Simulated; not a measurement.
# WS₂: electron bands

WS₂ in the hexagonal space group P6̄m2, a = 3.146 Å and c = 16.953 Å. The bands below were computed with PBEsol (a plane-wave cutoff of 1007 eV and 12 × 12 × 2 k-points). Dots are the computed points. Zero is the top of the valence band.

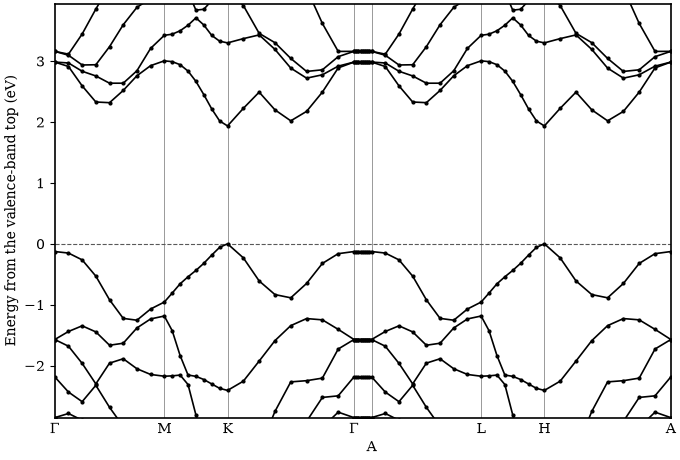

Both band edges lie at K and H on this path. The gap is 1.94 eV and direct on this path, to within 0.01 eV. Gaps from PBEsol tend to fall short of measured ones, often by a third or more. No spin–orbit coupling is included, which for W changes the bands noticeably.

Wall times of the underlying runs (PBEsol, WS2, 3 atoms, k-mesh 12×12×2, cutoff 1006.8 eV), all on 2 threads of Intel Xeon Platinum 8259CL at 2.50GHz (Skylake/Cascade Lake), shared host:

| run | dense mesh | wall time |
| --- | --- | --- |
| SCF | – | 30 s |
| SCF, dense-mesh levels and bands, from a saved state | 24×24×4 | 2.3 min |
